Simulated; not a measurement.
Single-point calculation, with input and output: AlHSF2

The run: single-point calculation of AlHSF2. Method and program: RKS BHLYP-D4/def2-TZVPP.

The geometry comes from this level: PBE0-D4/def2-TZVP.

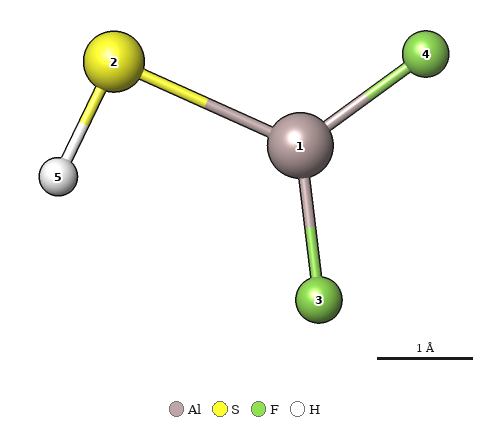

Fig. 1: The structure as given in the input (ball-and-stick view, seen on its broad side; atoms are numbered from 1 in the order of the input). Sticks mark near contacts.

Input file
```yaml
crystal:
  periodic: [false, false, false]
  atoms:
    - {symbol: Al, position_ang: [-0.923106, -0.354081, -0.096802]}
    - {symbol: S, position_ang: [0.802253, -1.454948, -0.764659]}
    - {symbol: F, position_ang: [-1.535005, 0.877504, -0.985740]}
    - {symbol: F, position_ang: [-1.637950, -0.749729, 1.319908]}
    - {symbol: H, position_ang: [0.894897, -0.707563, -1.879869]}
basis:
  gaussian: {orbitals: def2-TZVPP}
hamiltonian: {xc: {name: BHLYP}, dispersion: d4}
```

Machine: 8 threads of AMD EPYC, 31 GiB of memory available, shared host.

Launched with:
```bash
dft run in.yaml --threads 8 --pin off --events-out ev --progress --plain --max-ram 19148MiB
```

Log
```
Functional definition: BHLYP
  name "BHLYP"
  cite "Becke, J. Chem. Phys. 98, 1372 (1993) doi:10.1063/1.464304"
  cite "Becke, Phys. Rev. A 38, 3098 (1988) doi:10.1103/PhysRevA.38.3098"
  cite "Lee, Yang & Parr, Phys. Rev. B 37, 785 (1988) doi:10.1103/PhysRevB.37.785"
  parameter a = 0.5
  exchange = (1 - a)*b88_x + a*exact_x
  correlation = lyp_c
1049 factors; their error is unknown
mean field evaluation 1: about -22885.2862 eV, gradient 5.0e1 eV
mean field evaluation 2: about -22883.6972 eV, gradient 6.4e1 eV
mean field evaluation 4: about -22888.9682 eV, gradient 1.1e0 eV
mean field evaluation 8: about -22889.0608 eV, gradient 1.6e-1 eV
mean field evaluation 16: about -22889.0608 eV, gradient 5.7e-5 eV
mean field -22889.06084561 eV, -841.1574713134 hartree, gradient 5.7e-5 eV, S^2 0.000000; 0 other end points of the search recorded, 0 dependent functions left out
reference -22889.06099440 eV, -841.1574767815 hartree; 24, 24 occupied and 136, 136 virtual orbitals, 1049 factors
Total energy: -22889.19657409 eV, -841.1624592430 hartree
```

Summary

| quantity | value |
| --- | --- |
| outcome | converged |
| total energy | −22889.1966 eV |
| mean-field energy | −22889.0610 eV |
| dispersion energy | −0.1356 eV |
| SCF solution under orbital rotations | stable |
| wall time | 0.7 s (CPU time 4.1 s) |
| peak memory | 0.49 GiB |
